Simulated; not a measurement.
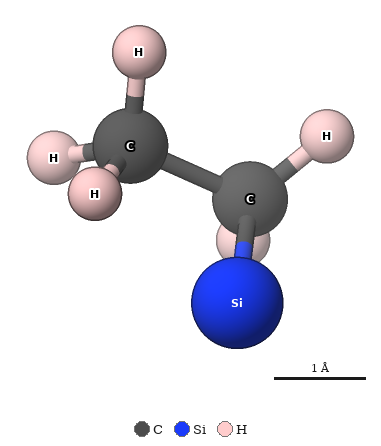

The structure as given in the input (ball-and-stick view, seen at a tilt). Bond lengths as drawn: C–C 1.54 Å, C–H 1.09 to 1.15 Å and C–Si 1.82 Å.

# Single-point calculation, with input and output: C₂H₅Si (charge +1)

The run: single-point calculation of C₂H₅Si, charge +1. Method and program: RHF-CCSD(T), frozen core/def2-TZVPP.

The geometry comes from this level: PBE0-D4/def2-TZVP.

Input file
```yaml
crystal:
  periodic: [false, false, false]
  atoms:
    - {symbol: C, position_ang: [-0.293979, 0.637342, -0.099666]}
    - {symbol: C, position_ang: [0.598868, -0.582321, 0.184662]}
    - {symbol: Si, position_ang: [-0.895794, -1.543856, -0.214115]}
    - {symbol: H, position_ang: [-1.372784, 0.361461, -0.398349]}
    - {symbol: H, position_ang: [0.030053, 1.215436, -0.963892]}
    - {symbol: H, position_ang: [-0.463491, 1.260097, 0.777554]}
    - {symbol: H, position_ang: [1.441440, -0.696138, -0.500468]}
    - {symbol: H, position_ang: [0.955687, -0.652017, 1.214273]}
basis:
  gaussian: {orbitals: def2-TZVPP}
total_charge: 1
correlation: {method: ccsd_t}
```

Run as:
```bash
dft run in.yaml --threads 2 --pin off --events-out ev --progress --plain --max-ram 4352MiB
```

Log
```
Functional definition: HF
  name "HF"
  cite "Fock, Z. Phys. 61, 126 (1930) doi:10.1007/BF01340294"
  parent pbe
  exchange = exact_x
  correlation = 0
1003 factors; integrals over basis functions are off by at most 1.1e-3 eV
mean field evaluation 1: about -9987.6238 eV, gradient 5.2e1 eV
mean field evaluation 2: about -9987.6284 eV, gradient 5.2e1 eV
mean field evaluation 4: about -9994.5713 eV, gradient 3.5e0 eV
mean field evaluation 8: about -9994.6440 eV, gradient 2.2e-1 eV
mean field evaluation 16: about -9987.6246 eV, gradient 5.2e1 eV
mean field -9994.64457718 eV, -367.2964135980 hartree, gradient 2.3e-6 eV, S^2 0.000000; 0 other end points of the search recorded, 0 dependent functions left out; unrestricted orbitals would lower it
7 core orbitals not correlated: weight in the atoms' cores, before any rotation towards them, 1.000 or more for the frozen orbitals, at most 0.000 for the correlated occupied ones
reference -9994.64457718 eV, -367.2964135980 hartree; 8, 8 occupied and 159, 159 virtual orbitals, 1003 factors
second order -11.67617776 eV of doubles, -0.00000000 eV of singles
cycle   1  -12.28266382 eV  change   -6.1e-1 eV  update   8.1e-2
cycle   2  -12.64887872 eV  change   -3.7e-1 eV  update   2.8e-2
cycle   3  -12.70436104 eV  change   -5.5e-2 eV  update   1.2e-2
cycle   4  -12.69798133 eV  change    6.4e-3 eV  update   3.5e-3
cycle   5  -12.69776490 eV  change    2.2e-4 eV  update   1.5e-3
cycle   6  -12.69777702 eV  change   -1.2e-5 eV  update   6.5e-4
cycle   7  -12.69763804 eV  change    1.4e-4 eV  update   2.6e-4
cycle   8  -12.69772840 eV  change   -9.0e-5 eV  update   1.0e-4
cycle   9  -12.69773615 eV  change   -7.8e-6 eV  update   3.2e-5
cycle  10  -12.69771975 eV  change    1.6e-5 eV  update   1.3e-5
```

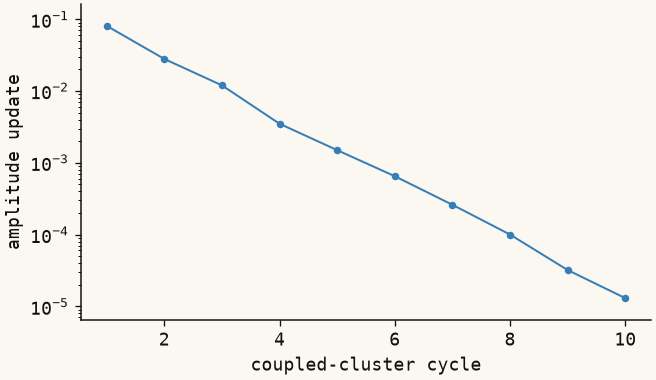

Convergence of the coupled-cluster equations: amplitude update against the coupled-cluster cycle. The residual falls at every step.

```
perturbative correction -0.52559394 eV, -0.0193152211 hartree
Total energy: -10007.86789087 eV, -367.7823614131 hartree
```

Key numbers

- outcome: converged
- total energy: −10007.8679 eV
- mean-field energy: −9994.6446 eV
- CCSD correlation: −12.6977 eV
- (T) correction: −0.5256 eV
- T1 diagnostic: 0.013
- SCF solution under orbital rotations: stable within restricted orbitals
- hardware: 2 threads of Arm Neoverse V1, 23 GiB of memory available, shared host
- wall time: 19 s (CPU time 37 s)
- peak memory: 1.5 GiB
